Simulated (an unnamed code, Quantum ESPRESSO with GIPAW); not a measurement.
# YOF: from the crystal structure to its NMR spectrum, part 2 of 2

The task is to compute NMR shifts of YOF site by site and to simulate its spectra.

Quantum ESPRESSO with GIPAW; PBE.

So far. Step 3 (GIPAW: job nmr): An axis of order three or more runs through Y, F and O, so two principal values coincide and the skew is ±1. In this run the largest span among the lighter atoms is that of O (site symmetry -4m2), with principal values -200.4, -200.4 and -186.2 ppm.

### Step 4. Electric field gradients

Level of this step: DFT, PBE, plane-wave PAW, default files, scalar-relativistic, field gradients (unnamed code).

17O has a quadrupole moment, which couples to the field gradient and broadens the lines. The gradient is a property of the ground-state density and needs no response; it is taken from a second code that counts the whole PAW charge. C_Q = eQV_zz/h, with Q = -0.02558 barn for 17O.

This step: DFT, PBE, plane-wave PAW, default files (PAW set soft_2), scalar-relativistic, field gradients (unnamed code), on the same atoms.

File input.yaml:

```yaml
crystal:
  lattice:
    - [3.83226895, 0.0, 0.0]
    - [0.0, 3.83226895, 0.0]
    - [0.0, 0.0, 5.44665878]
  atoms:
    - { symbol: "Y", position: [0.0, 0.5, 0.2890043134] }
    - { symbol: "Y", position: [0.5, 0.0, 0.7109956866] }
    - { symbol: F, position: [0.0, 0.0, 0.0] }
    - { symbol: F, position: [0.5, 0.5, 0.0] }
    - { symbol: O, position: [0.5, 0.5, 0.5] }
    - { symbol: O, position: [0.0, 0.0, 0.5] }
kpoints:
  mp_grid: { grid: [5, 5, 3] }
scf:
  occupations: { method: fixed }
hamiltonian:
  xc: pbe
output:
  forces: false
  stress: false
  efg: { quadrupole_moments_barn: { O: -0.02558 } }
  write_density: true
  write_potential: true
  elf: true
  volumetric_format: npy
```

Launch:

```
$ dft run input.yaml --threads 2 --pin off --max-ram 4096MiB --backend cpu --events-out ev --progress --plain --runs-dir out
```

The log of the run:

```text
[... set-up, SCF cycles and energies left out ...]
--- PAW observables at the nuclei: V_zz in 10²¹ V/m², potentials from the cell's mean, atoms counted from 1 ---
  atom   1  Y  V_zz =    +3.888766   η = 0.0000   by run symmetry: allowed
  atom   2  Y  V_zz =    +3.888766   η = 0.0000   by run symmetry: allowed
  atom   3  F  V_zz =    -0.270921   η = 0.0000   by run symmetry: allowed
  atom   4  F  V_zz =    -0.270921   η = 0.0000   by run symmetry: allowed
  atom   5  O  V_zz =    +0.089805   η = 0.0000   by run symmetry: allowed   C_q = -0.0555 MHz
  atom   6  O  V_zz =    +0.089805   η = 0.0000   by run symmetry: allowed   C_q = -0.0555 MHz
--- Band table (eV; the first three rows and the last of 12) ---
  k-point 0: bands = ["-31.6012", "-31.5155", "-14.5436", "-13.6124", "-11.9658", "-11.6809", "-11.6809", "-11.4875", "-11.4371", "-11.4371", "-7.1375", "-6.8360", "3.3548", "3.5834", "3.5834", "3.8646", "5.3921", "5.3921", "5.9123", "5.9123", "6.7912", "7.3257", "8.0618", "8.0618", "13.4389", "14.0536", "14.0606", "14.5268", "15.7835", "15.8387"]
  k-point 1: bands = ["-31.5923", "-31.5246", "-14.5155", "-13.6098", "-12.2716", "-11.6565", "-11.6565", "-11.4626", "-11.4626", "-11.1541", "-7.1578", "-6.9217", "3.6402", "3.6402", "3.8719", "4.3204", "5.1336", "5.1336", "6.0023", "6.0731", "6.0731", "6.6203", "8.1490", "8.1490", "13.9631", "14.2372", "14.2868", "15.0705", "15.4896", "16.6035"]
  k-point 2: bands = ["-31.5875", "-31.5181", "-14.4642", "-13.7529", "-12.2381", "-11.8160", "-11.6516", "-11.4663", "-11.4540", "-11.2396", "-6.9734", "-6.7689", "3.5214", "3.7412", "3.8262", "3.9401", "5.1771", "5.1958", "5.9128", "5.9896", "6.9839", "7.2759", "7.6531", "7.9044", "14.0599", "14.0628", "14.3511", "14.7116", "15.5499", "16.0259"]
  k-point 11: bands = ["-31.5322", "-31.5257", "-14.2511", "-14.1725", "-12.4452", "-12.3604", "-11.6776", "-11.6238", "-11.2837", "-11.2824", "-6.3457", "-6.3414", "3.3581", "3.4825", "4.3704", "4.4266", "5.3573", "5.5409", "5.5569", "5.7420", "7.3384", "7.4113", "7.7142", "8.1287", "13.6961", "13.9436", "15.2035", "15.4281", "15.4391", "15.5000"]

[the lines on potentials at the nuclei are left out]
```

The job ended after 1.4 s (2 threads of Arm Neoverse V2, shared host; peak memory 0.38 GiB).

gipaw.x (job efg) gives them too; on PAW files it lacks the augmentation charge of neighbouring atoms. V_zz in 10²¹ V/m²:

```tsv
site	unnamed code	gipaw.x	η_Q, first	η_Q, second
Y	3.889	3.851	0.00	0.00
F	-0.271	-0.693	0.00	0.00
O	0.090	0.571	0.00	0.00
```

Among gradients over 0.05 the ratio is farthest from one on O, by 535 %; the first column is used below.

Among nuclei of half-integer spin the second-order effect is largest for 17O on O (spin 5/2, C_Q -0.06 MHz): at 9.4 T it moves the centre of gravity of the MAS line by -0.0063 ppm from δ_iso, and by a quarter of that at twice the field, by δ_Q = −(3/40)(C_Q/ν0)²(1 + η²/3)[I(I+1) − 3/4]/[I²(2I−1)²] × 10⁶ ppm with ν0 = 54.3 MHz.

### Step 5. From shieldings to shifts

A shielding is counted from the bare nucleus and a shift from a reference compound, with the opposite sign. A fitted line does better than one reference, as its slope takes up part of the functional's error.

To turn shieldings into shifts, lines fitted to measured solids are used. 19F: δ = (115.5 − σ) / 1.179, zero at CFCl3, fitted to 7 measured values, from BaF2, CdF2, KF, LiF, MgF2, NaF and ZnF2, with a scatter of 6.5 ppm r.m.s. (CaF2 fall off this line, as semilocal functionals put their cations' empty d or f shells too low, and are left out), on σ without the shape term. Kinds of site that fitted badly were split off after the misses were seen, so the scatter is that of the points kept.

Covalently bonded atoms count as neighbours within 1.18 times the sum of their radii. Otherwise a cation's neighbours lie within 1.2 times its shortest bond (1.3 for large cations, each anion's radius taken off where they differ), and an anion's are the cations that count it.

```tsv
site	atom no.	atoms in cell	surroundings	bonds (Å)	δ_iso (ppm)	C_Q (MHz)	η_Q
Y	1	2	YF4O4	2.23 to 2.48	-	-	-
F	3	2	bound to Y4	2.480	-94.3	-	-
O	5	2	bound to Y4	2.234	-	-0.06	0.00
```

Simulated spectrum, 19F MAS at 100 kHz, 23.5 T (941.8 MHz), lines broadened by 2 ppm; rigid lattice, with dipolar and J couplings left out: a single narrow line at -94.3 ppm.

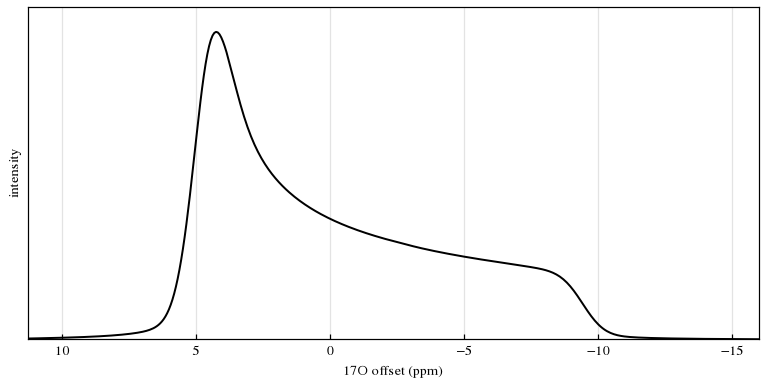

Simulated spectrum: 17O static powder, 23.5 T (135.7 MHz), central transition to second order, lines broadened by 1.5 ppm; the axis counts ppm from the isotropic position of O, as −Δσ; rigid lattice, with dipolar and J couplings and satellite transitions left out. Most prominent maxima (ppm: height): 4.3: 1.00.

### Step 6. Other settings and structures

Each row names what was changed: the structure as given shows what the relaxation did; another mesh tests the sampling of the zone; another cutoff tests the basis; the other centring of the mesh tests the sampling.

Changes of σ_iso (ppm) against the run above (PBE, cutoffs 55 and 330 Ry, mesh 4×4×3). A run is marked as doubtful where the f-sum miss passes 0.015 electrons, or that much for each three atoms in larger cells (with Tl, Pb, Hg, Bi or Sn a third of that, or a mesh spacing over 0.26 Å⁻¹), or where the susceptibility is unphysically large.

```tsv
run	f-sum miss	Y	F	O
structure as given	0.0050	+0.2	-0.2	-0.1
mesh 2×2×2 (marked)	0.50	-38.1	+83.7	-65.9
cutoffs 70 and 420 Ry	0.0048	+0.9	-0.1	+0.5
mesh through Γ	0.014	-0.8	-1.5	+0.2
```

The largest move is +83.7 ppm, on F, from mesh 2×2×2.

### Step 7. Results

```yaml
19f_shift: -94.3 ppm
17o_shielding_without_shape_term: -195.7 ppm
17o_size_of_c_q: 0.06 MHz
89y_shielding_without_shape_term: 2546.1 ppm
```

19F has one site (bound to Y4), with isotropic shift -94.3 ppm. Going to cutoffs 70 and 420 Ry changes no isotropic shielding by more than 0.87 ppm, so the main run is converged in that respect. A finer mesh was not carried through on these files; the other centring of the mesh moves shieldings by 1.5 ppm at most, a guide to the sampling error. The scalar-relativistic files are used with non-relativistic response operators, which weighs most on the heavy atoms' own shieldings. This build of gipaw.x prints that it is not audited and that its numbers are no references by themselves. It also reports spline_ps as false although the input sets it; why was not traced. Without spin-orbit coupling, gradients at and beside the heavy atoms are unsure.

[Banner, clock, file and message-heading lines were taken out of the pw.x and gipaw.x logs.]

[Logs are printed without paths, hosts, clocks, repeated set-up lines and the standing remarks that a program may print on its own settings, such as how far it seeks lower states.]

[Hosts, paths, dates, database ids (printed as entryN), source tags and the programs' standing remarks are cut or masked in the printed files.]

[Where no reference line passes its bar on scatter, no shift is given, so a measured shift of this compound may stand uncompared.]

[This study's Quantum ESPRESSO runs used a patched development version (8.0dev).]
